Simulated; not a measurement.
# Na2MoO4 (Fd-3m): Mo_i (8-fold void), q = 0

One charge state (0) of a self-interstitial in Na2MoO4 (Fd-3m), run in a cell of 56 host atoms with 1 Mo put in.

Method: plane-wave PAW DFT, PBEsol; relaxation and single points of a defect supercell.

## Step 1: The starting structure

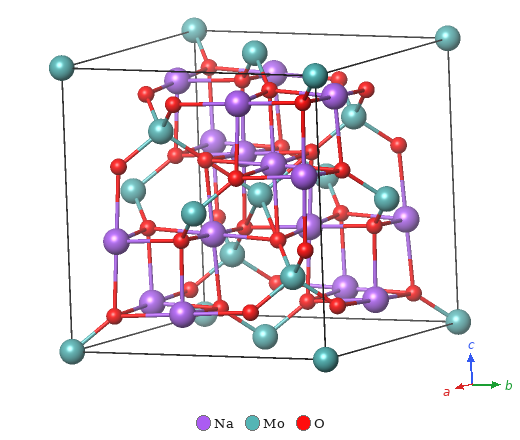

Start, viewed slightly off an axis; sodium purple, molybdenum teal, oxygen red. Bonds to atoms that aren't drawn are left out. Some periodic images of atoms are drawn too.

The cell holds 57 atoms: 16 Na, 9 Mo and 32 O. Its edges and angles: a = 9.086 Å, b = 9.086 Å, c = 9.086 Å, α = 90.0°, β = 90.0°, γ = 90.0°. It derives from Na2MoO4 (space group Fd-3m). Nearest the centre at fractional (0.000, 1.000, 0.000): Mo57 at 0.00 Å, Na1 at 1.97 Å, Na15 at 1.97 Å, Na6 at 1.97 Å, Na12 at 1.97 Å, O46 at 2.16 Å, O41 at 2.16 Å, O55 at 2.16 Å.

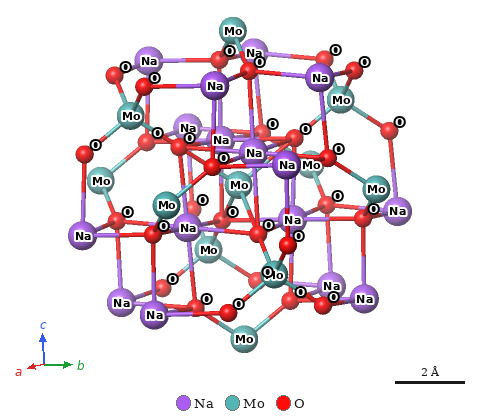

The atoms within 5 Å of the centre.

Known beforehand: the electronic dielectric constant, 2.94, and the static one, 6.43, from a response run on this crystal (DFPT, PBEsol) at that run's own cell.

The cell's shortest repeat is 9.1 Å.

Spin is on, and the cell's moment is fixed at 2 μB.

## Step 2: Geometry, PBEsol

Random displacements of about 0.05 Å break the site symmetry at the start, so that the relaxation can reach a distorted minimum if there is one. Forces are taken at one point at (¼, ¼, ¼). The moment is locked at 2 μB to get this spin state; other moments, where tried, are runs of their own.

Contents of q0_M2.relax/input.yaml:

```yaml
crystal:
  lattice:
    - [9.08573038, 0.0, 0.0]
    - [0.0, 9.08573038, 0.0]
    - [0.0, 0.0, 9.08573038]
  atoms:
    - { symbol: Na, position: [0.125, 0.125, 0.125] }
    - { symbol: Na, position: [0.125, 0.625, 0.625] }
    - { symbol: Na, position: [0.625, 0.125, 0.625] }
    - { symbol: Na, position: [0.625, 0.625, 0.125] }
    - { symbol: Na, position: [0.125, 0.375, 0.375] }
    - { symbol: Na, position: [0.125, 0.875, 0.875] }
    - { symbol: Na, position: [0.625, 0.375, 0.875] }
    - { symbol: Na, position: [0.625, 0.875, 0.375] }
    - { symbol: Na, position: [0.375, 0.375, 0.125] }
    - { symbol: Na, position: [0.375, 0.875, 0.625] }
    - { symbol: Na, position: [0.875, 0.375, 0.625] }
    - { symbol: Na, position: [0.875, 0.875, 0.125] }
    - { symbol: Na, position: [0.375, 0.125, 0.375] }
    - { symbol: Na, position: [0.375, 0.625, 0.875] }
    - { symbol: Na, position: [0.875, 0.125, 0.875] }
    - { symbol: Na, position: [0.875, 0.625, 0.375] }
    - { symbol: Mo, position: [0.0, 0.0, 0.5] }
    - { symbol: Mo, position: [0.0, 0.5, 0.0] }
    - { symbol: Mo, position: [0.5, 0.0, 0.0] }
    - { symbol: Mo, position: [0.5, 0.5, 0.5] }
    - { symbol: Mo, position: [0.25, 0.25, 0.75] }
    - { symbol: Mo, position: [0.25, 0.75, 0.25] }
    - { symbol: Mo, position: [0.75, 0.25, 0.25] }
    - { symbol: Mo, position: [0.75, 0.75, 0.75] }
    - { symbol: O, position: [0.36275759, 0.36275759, 0.86275759] }
    - { symbol: O, position: [0.36275759, 0.86275759, 0.36275759] }
    - { symbol: O, position: [0.86275759, 0.36275759, 0.36275759] }
    - { symbol: O, position: [0.86275759, 0.86275759, 0.86275759] }
    - { symbol: O, position: [0.38724241, 0.11275759, 0.11275759] }
    - { symbol: O, position: [0.38724241, 0.61275759, 0.61275759] }
    - { symbol: O, position: [0.88724241, 0.11275759, 0.61275759] }
    - { symbol: O, position: [0.88724241, 0.61275759, 0.11275759] }
    - { symbol: O, position: [0.11275759, 0.11275759, 0.38724241] }
    - { symbol: O, position: [0.11275759, 0.61275759, 0.88724241] }
    - { symbol: O, position: [0.61275759, 0.11275759, 0.88724241] }
    - { symbol: O, position: [0.61275759, 0.61275759, 0.38724241] }
    - { symbol: O, position: [0.11275759, 0.38724241, 0.11275759] }
    - { symbol: O, position: [0.11275759, 0.88724241, 0.61275759] }
    - { symbol: O, position: [0.61275759, 0.38724241, 0.61275759] }
    - { symbol: O, position: [0.61275759, 0.88724241, 0.11275759] }
    - { symbol: O, position: [0.13724241, 0.13724241, 0.86275759] }
    - { symbol: O, position: [0.13724241, 0.63724241, 0.36275759] }
    - { symbol: O, position: [0.63724241, 0.13724241, 0.36275759] }
    - { symbol: O, position: [0.63724241, 0.63724241, 0.86275759] }
    - { symbol: O, position: [0.13724241, 0.36275759, 0.63724241] }
    - { symbol: O, position: [0.13724241, 0.86275759, 0.13724241] }
    - { symbol: O, position: [0.63724241, 0.36275759, 0.13724241] }
    - { symbol: O, position: [0.63724241, 0.86275759, 0.63724241] }
    - { symbol: O, position: [0.38724241, 0.38724241, 0.38724241] }
    - { symbol: O, position: [0.38724241, 0.88724241, 0.88724241] }
    - { symbol: O, position: [0.88724241, 0.38724241, 0.88724241] }
    - { symbol: O, position: [0.88724241, 0.88724241, 0.38724241] }
    - { symbol: O, position: [0.36275759, 0.13724241, 0.63724241] }
    - { symbol: O, position: [0.36275759, 0.63724241, 0.13724241] }
    - { symbol: O, position: [0.86275759, 0.13724241, 0.13724241] }
    - { symbol: O, position: [0.86275759, 0.63724241, 0.63724241] }
  supercell: [1, 1, 1]
  defects: [{ interstitial: { symbol: Mo, position: [0.0, 1.0, 0.0] } }]
basis:
  ecutwfc: 420
  xc_grid: 2
hamiltonian:
  xc: pbesol
kpoints:
  mp_grid: { grid: [1, 1, 1], shift: [0.25, 0.25, 0.25] }
magnetization:
  spin_polarized: true
  initial_magnetization: 2
  spin_locking: { lock_magnetization: hard }
scf:
  occupations: { method: fixed }
  max_iter: 100
output:
  forces: true
  charged_corrections: { epsilon: 2.94, static_epsilon: 6.43 }
relax:
  f_tol: 0.02
  max_steps: 80
  random_displacement: { amplitude: 0.05, seed: 2124 }
checkpoint:
  write: "../q0_M2.relax.run"
  compress: false
  write_wavefunctions: true
  write_every: 100000
```

The run is started by

```console
dft run input.yaml --threads 4 --pin off --max-ram 7536MiB --backend cpu --events-out ev --progress --plain --runs-dir out
```

Numbers of over 12 decimals in the logs are rounded to 6 here.

Log:

```text
[... repeated set-up lines and file paths are left out, and long positions are rounded to six places ...]
Engine: dft, aarch64-unknown-linux-gnu
Pseudopotentials: kind: paw
Pseudopotential: Na, paw, valence charge 9, recommended cutoff 420 eV (normal), Na.paw
Pseudopotential: Mo, paw, valence charge 14, recommended cutoff 420 eV (normal), Mo.paw
Pseudopotential: O, paw, valence charge 6, recommended cutoff 420 eV (normal), O.paw
Functional definition: PBEsol
  exchange = pbesol_x
  correlation = pbesol_c
Crystal: 57 atoms, lattice volume = 750.032 Å³
Basis set: ecut = 420 eV, 14771 PW (Γ), exchange–correlation on 128×128×128 points (8 copies of the dense FFT grid, shifted against one another)
Bands: 289, of which v1, the nominal top of the filled ones, is band 231 counted from 1 (230 counted from 0)
Symmetry: 1 space group operations
k-points: 1
Non-local potential: Na, projectors of the file, l = 0: 3, l = 1: 2, l = 2: 1
Non-local potential: Mo, projectors of the file, l = 0: 3, l = 1: 2, l = 2: 2, l = 3: 1
Non-local potential: O, projectors of the file, l = 0: 2, l = 1: 2, l = 2: 1
PAW form: soft (Blöchl's): semilocal exchange-correlation on the pseudo side does not see the compensation charge
PAW frozen core: Na, regenerated for the run's functional, and the local potential with it (the file was generated under x = pbe(κ = 0.804, μ = 0.219515), c = pbe(β = 0.066725))
PAW frozen core: Mo, regenerated for the run's functional, and the local potential with it (the file was generated under x = pbe(κ = 0.804, μ = 0.219515), c = pbe(β = 0.066725))
PAW frozen core: O, regenerated for the run's functional, and the local potential with it (the file was generated under x = pbe(κ = 0.804, μ = 0.219515), c = pbe(β = 0.066725))
PAW one-centre angular grid: Na, 110 points (default); XC on 64 Gauss nodes
PAW one-centre angular grid: Mo, 590 points (default); XC on 64 Gauss nodes
PAW one-centre angular grid: O, 110 points (default); XC on 64 Gauss nodes
Initial density: superposition of atomic densities (chi_scale 0.1, normalization cell, long waves kept (reshape's long-wave potential 0.22 eV rms))
Starting moments: Σ|m| = 2 μB on 57 of 57 sites
Initial wavefunctions: pseudopotential atomic-orbital guess
Functional: x = pbesol(κ = 0.804, μ = 0.123457), c = pbesol(β = 0.046)
SCF iter   1: F=—  HF=-85741.041792 eV  |F-HF|=—  |Δ(HF+E_count)|=         —  Δρ=7.41e-2 (↑7.41e-2 ↓7.18e-2)  dr2=3.57e2  dr2_m=7.04e-1  M=2.000 μB ∫|m|=2.119 μB  β_m=0.30  ethr=3.10e-3  ⟨swp⟩=5.0  Hψ=1688  notcnv=0  defer=110
preconditioner: auto → Resta (q_TF=auto, 2.517 Å⁻¹)  ε∞=3.9  [insulator: Δε(μ)=0.056 eV  Ē_g=12.969 eV  n_scr=202 (ndim 8)  ℏωp=21.9 eV  f_vac=0.000  ε∞_Penn≈3.9]
spin=Collinear: Resta preconditioning applied to the charge; magnetization (m = ρ↑ − ρ↓) channel mixes plain (no charge-response kernel on spin).
SCF iter   2: F=—  HF=-85673.926486 eV  |F-HF|=—  |Δ(HF+E_count)|=    6.71e1  Δρ=3.64e-2 (↑3.61e-2 ↓3.64e-2)  dr2=7.13e1  dr2_m=5.68e-1  M=2.000 μB ∫|m|=2.083 μB  β_m=0.40  ethr=3.10e-3  ⟨swp⟩=3.5  Hψ=1100  notcnv=0  defer=109
SCF iter   3: F=—  HF=-85659.006615 eV  |F-HF|=—  |Δ(HF+E_count)|=    1.49e1  Δρ=2.86e-2 (↑2.86e-2 ↓1.90e-2)  dr2=2.97e1  dr2_m=4.37e-1  M=2.000 μB ∫|m|=2.031 μB  β_m=0.56  ethr=3.10e-3  ⟨swp⟩=4.0  Hψ=1006  notcnv=0  defer=109
SCF iter   4: F=—  HF=-85660.626575 eV  |F-HF|=—  |Δ(HF+E_count)|=    1.62e0  Δρ=2.74e-2 (↑2.74e-2 ↓1.49e-2)  dr2=3.25e1  dr2_m=5.84e-1  M=2.000 μB ∫|m|=2.091 μB  β_m=0.46  ethr=3.10e-3  ⟨swp⟩=3.5  Hψ=1103  notcnv=0  defer=109
SCF iter   5: F=—  HF=-85657.638280 eV  |F-HF|=—  |Δ(HF+E_count)|=    2.99e0  Δρ=2.08e-2 (↑2.08e-2 ↓1.05e-2)  dr2=1.76e1  dr2_m=4.46e-1  M=2.000 μB ∫|m|=2.090 μB  β_m=0.57  ethr=3.10e-3  ⟨swp⟩=2.0  Hψ=633  notcnv=0  defer=109
SCF iter   6: F=—  HF=-85655.501630 eV  |F-HF|=—  |Δ(HF+E_count)|=    2.14e0  Δρ=1.18e-2 (↑1.18e-2 ↓4.18e-3)  dr2=5.21e0  dr2_m=1.65e-1  M=2.000 μB ∫|m|=2.077 μB  β_m=0.61  ethr=3.10e-3  ⟨swp⟩=2.0  Hψ=629  notcnv=0  defer=107
SCF iter   7: F=—  HF=-85654.903367 eV  |F-HF|=—  |Δ(HF+E_count)|=   5.98e-1  Δρ=3.81e-3 (↑3.81e-3 ↓2.76e-3)  dr2=4.80e-1  dr2_m=2.02e-2  M=2.000 μB ∫|m|=2.057 μB  β_m=0.61  ethr=1.13e-3  ⟨swp⟩=2.0  Hψ=634  notcnv=0  defer=111
SCF iter   8: F=—  HF=-85654.856013 eV  |F-HF|=—  |Δ(HF+E_count)|=   4.74e-2  Δρ=2.13e-3 (↑2.13e-3 ↓1.29e-3)  dr2=1.31e-1  dr2_m=6.02e-3  M=2.000 μB ∫|m|=2.060 μB  β_m=0.67  ethr=1.04e-4  ⟨swp⟩=5.0  Hψ=831  notcnv=0  defer=112
SCF iter   9: F=—  HF=-85654.849556 eV  |F-HF|=—  |Δ(HF+E_count)|=   6.46e-3  Δρ=1.26e-3 (↑1.26e-3 ↓6.61e-4)  dr2=4.86e-2  dr2_m=1.57e-3  M=2.000 μB ∫|m|=2.069 μB  β_m=0.63  ethr=2.84e-5  ⟨swp⟩=4.5  Hψ=915  notcnv=0  defer=112
SCF iter  10: F=—  HF=-85654.846942 eV  |F-HF|=—  |Δ(HF+E_count)|=   2.61e-3  Δρ=9.67e-4 (↑9.67e-4 ↓3.98e-4)  dr2=9.55e-3  dr2_m=1.44e-3  M=2.000 μB ∫|m|=2.070 μB  β_m=0.55  ethr=1.05e-5  ⟨swp⟩=3.5  Hψ=824  notcnv=0  defer=112
SCF iter  11: F=—  HF=-85654.848460 eV  |F-HF|=—  |Δ(HF+E_count)|=   1.52e-3  Δρ=7.10e-4 (↑7.10e-4 ↓1.63e-4)  dr2=6.30e-3  dr2_m=8.29e-4  M=2.000 μB ∫|m|=2.071 μB  β_m=0.77  ethr=2.07e-6  ⟨swp⟩=2.5  Hψ=960  notcnv=0  defer=110
SCF iter  12: F=—  HF=-85654.849329 eV  |F-HF|=—  |Δ(HF+E_count)|=   8.69e-4  Δρ=5.76e-4 (↑5.76e-4 ↓2.72e-4)  dr2=1.19e-2  dr2_m=3.28e-4  M=2.000 μB ∫|m|=2.073 μB  β_m=0.60  ethr=1.36e-6  ⟨swp⟩=3.5  Hψ=983  notcnv=0  defer=112
SCF iter  13: F=—  HF=-85654.848574 eV  |F-HF|=—  |Δ(HF+E_count)|=   7.55e-4  Δρ=2.85e-4 (↑2.85e-4 ↓1.51e-4)  dr2=1.67e-3  dr2_m=9.50e-5  M=2.000 μB ∫|m|=2.072 μB  β_m=0.57  ethr=1.36e-6  ⟨swp⟩=2.0  Hψ=629  notcnv=0  defer=112
SCF iter  14: F=—  HF=-85654.848430 eV  |F-HF|=—  |Δ(HF+E_count)|=   1.44e-4  Δρ=1.69e-4 (↑1.69e-4 ↓5.11e-5)  dr2=2.15e-4  dr2_m=4.81e-5  M=2.000 μB ∫|m|=2.072 μB  β_m=0.65  ethr=3.61e-7  ⟨swp⟩=2.5  Hψ=830  notcnv=0  defer=112
SCF iter  15: F=—  HF=-85654.848429 eV  |F-HF|=—  |Δ(HF+E_count)|=   1.13e-6  Δρ=3.99e-5 (↑3.99e-5 ↓3.00e-5)  dr2=3.55e-5  dr2_m=1.86e-6  M=2.000 μB ∫|m|=2.072 μB  β_m=0.60  ethr=4.65e-8  ⟨swp⟩=2.5  Hψ=976  notcnv=0  defer=112
SCF iter  16: F=—  HF=-85654.848426 eV  |F-HF|=—  |Δ(HF+E_count)|=   2.94e-6  Δρ=2.80e-5 (↑2.80e-5 ↓1.21e-5)  dr2=9.52e-6  dr2_m=1.46e-6  M=2.000 μB ∫|m|=2.072 μB  β_m=0.60  ethr=2.16e-9  ⟨swp⟩=2.0  Hψ=1777  notcnv=0
SCF iter  17: F=—  HF=-85654.848426 eV  |F-HF|=—  |Δ(HF+E_count)|=   1.42e-7  Δρ=1.58e-5 (↑1.58e-5 ↓5.28e-6)  dr2=1.66e-6  dr2_m=4.88e-7  M=2.000 μB ∫|m|=2.072 μB  β_m=0.63  ethr=2.06e-9  ⟨swp⟩=3.5  Hψ=1425  notcnv=0
[...]
relax step  33: F+E_penalty+E_count = -85667.50487806 eV  Δ(F+E_penalty+E_count) = -1.600e-1 eV  max|allowed force component| = 7.759e-1 eV/Å  Δτ_max = 0.2000 Å  (8 SCF iters, dr2 threshold 1.00e-4 eV, accepted)
relax step  34: F+E_penalty+E_count = -85667.52311149 eV  Δ(F+E_penalty+E_count) = -1.823e-2 eV  max|allowed force component| = 9.114e-1 eV/Å  Δτ_max = 0.0700 Å  (7 SCF iters, dr2 threshold 1.00e-4 eV, accepted)
relax step  35: F+E_penalty+E_count = -85667.49679295 eV  Δ(F+E_penalty+E_count) = +2.632e-2 eV  max|allowed force component| = 4.318e-1 eV/Å  Δτ_max = 0.2000 Å  (8 SCF iters, dr2 threshold 1.00e-4 eV, rejected (line search))
relax step  36: F+E_penalty+E_count = -85667.57860853 eV  Δ(F+E_penalty+E_count) = -5.550e-2 eV  max|allowed force component| = 1.160e-1 eV/Å  Δτ_max = 0.0761 Å  (11 SCF iters, accepted)
relax step  37: F+E_penalty+E_count = -85667.58101802 eV  Δ(F+E_penalty+E_count) = -2.409e-3 eV  max|allowed force component| = 5.169e-2 eV/Å  Δτ_max = 0.0386 Å  (8 SCF iters, dr2 threshold 8.41e-7 eV, accepted)
relax step  38: F+E_penalty+E_count = -85667.58167432 eV  Δ(F+E_penalty+E_count) = -6.563e-4 eV  max|allowed force component| = 2.316e-2 eV/Å  Δτ_max = 0.0042 Å  (7 SCF iters, accepted)
relax step  39: F+E_penalty+E_count = -85667.58075324 eV  Δ(F+E_penalty+E_count) = +9.211e-4 eV  max|allowed force component| = 1.333e-1 eV/Å  Δτ_max = 0.0506 Å  (10 SCF iters, rejected (line search))
SCF iter   1: F=—  HF=-85667.581562 eV  |F-HF|=—  |Δ(HF+E_count)|=         —  Δρ=9.68e-4 (↑9.68e-4 ↓9.64e-4)  dr2=1.10e-2  dr2_m=8.66e-4  M=2.000 μB ∫|m|=2.164 μB  β_m=0.30  ethr=2.28e-5  ⟨swp⟩=5.0  Hψ=1179  notcnv=0  defer=112
SCF iter   2: F=—  HF=-85667.580854 eV  |F-HF|=—  |Δ(HF+E_count)|=   7.08e-4  Δρ=6.82e-4 (↑6.75e-4 ↓6.82e-4)  dr2=4.84e-3  dr2_m=4.52e-4  M=2.000 μB ∫|m|=2.164 μB  β_m=0.59  ethr=2.38e-6  ⟨swp⟩=1.5  Hψ=624  notcnv=0  defer=109
SCF iter   3: F=—  HF=-85667.580740 eV  |F-HF|=—  |Δ(HF+E_count)|=   1.14e-4  Δρ=2.25e-4 (↑2.25e-4 ↓2.23e-4)  dr2=1.50e-3  dr2_m=2.85e-5  M=2.000 μB ∫|m|=2.164 μB  β_m=0.53  ethr=1.05e-6  ⟨swp⟩=2.0  Hψ=934  notcnv=0  defer=104
SCF iter   4: F=—  HF=-85667.580573 eV  |F-HF|=—  |Δ(HF+E_count)|=   1.67e-4  Δρ=5.74e-5 (↑5.74e-5 ↓5.57e-5)  dr2=8.69e-5  dr2_m=1.81e-6  M=2.000 μB ∫|m|=2.164 μB  β_m=0.51  ethr=3.25e-7  ⟨swp⟩=2.0  Hψ=857  notcnv=0  defer=94
SCF iter   5: F=—  HF=-85667.582426 eV  |F-HF|=—  |Δ(HF+E_count)|=   1.85e-3  Δρ=2.58e-5 (↑2.58e-5 ↓2.58e-5)  dr2=1.75e-5  dr2_m=5.58e-7  M=2.000 μB ∫|m|=2.164 μB  β_m=0.62  ethr=1.88e-8  ⟨swp⟩=2.0  Hψ=849  notcnv=0  defer=93
SCF iter   6: F=—  HF=-85667.582430 eV  |F-HF|=—  |Δ(HF+E_count)|=   4.17e-6  Δρ=1.94e-5 (↑1.94e-5 ↓1.67e-5)  dr2=1.49e-5  dr2_m=1.25e-7  M=2.000 μB ∫|m|=2.164 μB  β_m=0.54  ethr=3.79e-9  ⟨swp⟩=2.0  Hψ=931  notcnv=0  defer=93
SCF iter   7: F=—  HF=-85667.582429 eV  |F-HF|=—  |Δ(HF+E_count)|=   7.80e-7  Δρ=5.43e-6 (↑5.43e-6 ↓5.08e-6)  dr2=9.04e-7  dr2_m=1.88e-8  M=2.000 μB ∫|m|=2.164 μB  β_m=0.60  ethr=3.23e-9  ⟨swp⟩=2.0  Hψ=849  notcnv=0  defer=93
SCF iter   8: F=—  HF=-85667.582430 eV  |F-HF|=—  |Δ(HF+E_count)|=   1.93e-7  Δρ=3.66e-6 (↑3.34e-6 ↓3.66e-6)  dr2=4.44e-7  dr2_m=4.41e-9  M=2.000 μB ∫|m|=2.164 μB  β_m=0.56  ethr=1.96e-10  ⟨swp⟩=2.0  Hψ=846  notcnv=0  defer=93
SCF iter   9: F=-85667.582430 eV  HF=-85667.582430 eV  |F-HF|=8.99e-9  |Δ(HF+E_count)|=  9.60e-10  Δρ=1.01e-6 (↑1.01e-6 ↓9.21e-7)  dr2=2.53e-8  dr2_m=1.11e-9  M=2.000 μB ∫|m|=2.164 μB  ethr=2.16e-11  ⟨swp⟩=2.0  Hψ=1755  notcnv=0
SCF 40 converged in 9 iterations: F = -85667.582430 eV  dr2 = 2.53e-8
relax step  40: F+E_penalty+E_count = -85667.58242964 eV  Δ(F+E_penalty+E_count) = -7.553e-4 eV  max|allowed force component| = 1.810e-2 eV/Å  Δτ_max = 0.0247 Å  (9 SCF iters, accepted)
NSCF: frozen V_eff on 1 k-points
the band table was solved once a step of the walk had ended and its energy, with any forces and stress, was formed, with the checks that follow a solve (2242 applications of the Hamiltonian). They found nothing against the state; [...]
SCF converged after 9 iterations
Stability checked in part: among states of this total moment the steps that led to this state did not find it unstable. No probe was made; neither looks for a lower state of another moment (fixed_total_moment; see scf.lower_state_search)
Magnetization: 2.0000 μB (232.0000 up, 230.0000 down)
Absolute magnetization: 2.1803 μB (∫|ρ↑−ρ↓|, with the PAW one-centre terms)
Spin contamination: 0.0175 ħ² per cell (⟨S²⟩ above its minimum at these occupations)
Per-site moments (μB) at R_I (Å): [(0.000569614, 0.902410), (1.5815994872034994e-5, 0.964342), (0.000661429, 0.943766), [... 54 left out ...]
Free energy (F): -85667.582430 eV
Harris-Foulkes:  -85667.582430 eV  (|F-HF|=8.99e-9)
Internal energy: -85667.582430 eV  (E = F + TS)
E sigma→0 (E₀):  -85667.582430 eV
Fermi energy:    8.078210 (↑ 8.078210, ↓ 7.457445) eV
--- Per-component energies (eV) ---
  E_band       = -5540.827951
  E_kinetic    = 11479.740487
  E_local      = -42681.121390  (includes V_loc(G=0)·N_el)
  E_nonlocal   = 4695.142028
  E_hartree    = 14924.831112
  E_xc         = -4576.899239
  E_vxc        = -5826.897113  (∫ρ·V_xc dr)
  E_paw        = -37213.867105  (= ΣΔE_a)
  E_vpaw       = -3057.432150  (= ΣTr[D̂ρ^β])
  E_aug_tail   = 0.079108  (compensation charges beyond the density's cutoff)
  E_ewald      = -32299.375438
  E_core_change = 3.888007  (= ΣΔE_core)
  E_smearing   = -0.000000  (= −TS)
  E_closure    = 0.000000  (closes the sum)
  Σ components = -85667.582430   (vs F -85667.582430, Δ=0.00e0)
--- Forces (eV/Å), atoms counted from 1 ---
  atom   1  Na     0.00081546     0.00188107     0.00179158
  atom   2  Na     0.00092407     0.00202120     0.00189905
  [... 3 atoms left out ...]
  atom   6  Na    -0.00110827    -0.00055301     0.00066341
  [... 5 atoms left out ...]
  atom  12  Na     0.00124379     0.00265931     0.00683519
  [... 2 atoms left out ...]
  atom  15  Na     0.00229647     0.00386952     0.00125985
  [... 12 atoms left out ...]
  atom  28  O      0.00609014     0.00385264     0.00303894
  [... 8 atoms left out ...]
  atom  37  O     -0.00011567    -0.00013692    -0.00176463
  [... 3 atoms left out ...]
  atom  41  O      0.00169265     0.00033014    -0.00017272
  [... 4 atoms left out ...]
  atom  46  O      0.00062416     0.00076321    -0.00143513
  [... 8 atoms left out ...]
  atom  55  O      0.01008039    -0.01125187    -0.00562929
  [... 1 atom left out ...]
  atom  57  Mo     0.00421967     0.00837679     0.00315457
  max |Σ_I F_I| component: 9.23e-5 eV/Å
--- Band table (eV) ---
  k-point 0 ↑: bands = ["-55.5833", "-55.5812", "-55.5738", "-55.5722", [... 281 left out ...] "14.6824", "14.6992", "14.8501", "14.8906"]
  k-point 0 ↓: bands = ["-55.5794", "-55.5775", "-55.5722", "-55.5707", [... 281 left out ...] "14.7274", "14.7641", "14.9168", "14.9748"]
--- Relaxed structure (40 steps of the walk, 36 accepted, 0 SCFs on fresh bases) ---
  F+E_penalty+E_count = -85667.58242964 eV   max|allowed force component| = 1.810e-2 eV/Å
  atoms:
    - { symbol: Na, position: [0.123224, 0.123424, 0.123459] }
    - { symbol: Na, position: [0.129604, 0.620438, 0.620613] }
    [... 3 atoms left out ...]
    - { symbol: Na, position: [0.134218, 0.867065, 0.866540] }
    [... 5 atoms left out ...]
    - { symbol: Na, position: [0.932466, 0.821609, 0.127712] }
    [... 2 atoms left out ...]
    - { symbol: Na, position: [0.931123, 0.128192, 0.822934] }
    [... 12 atoms left out ...]
    - { symbol: O, position: [0.868218, 0.870143, 0.870572] }
    [... 8 atoms left out ...]
    - { symbol: O, position: [0.123006, 0.380735, 0.103615] }
    [... 3 atoms left out ...]
    - { symbol: O, position: [0.167400, 0.128126, 0.864557] }
    [... 4 atoms left out ...]
    - { symbol: O, position: [0.168308, 0.864796, 0.128134] }
    [... 8 atoms left out ...]
    - { symbol: O, position: [0.886750, 0.156698, 0.154240] }
    [... 1 atom left out ...]
    - { symbol: Mo, position: [-0.267442, 0.052485, 0.054013] }
```

It took 21 min on 4 threads of Arm Neoverse V1, shared host; peak memory 2.5 GiB; 83 min of CPU time.

[end of part 1 of 2]

[Logs are printed without paths, hosts, clocks, repeated set-up lines and the standing remarks that a program may print on its own settings, such as how far it seeks lower states.]

[Hosts, paths, dates, database ids (printed as entryN), source tags and the programs' standing remarks are cut or masked in the printed files.]

[A defect's name tells the site on which it was built; relaxed atoms can leave that site.]

[For some hosts the program warned that the k-mesh of the response run may be too coarse for force constants and the static dielectric constant; such warnings are not shown here.]
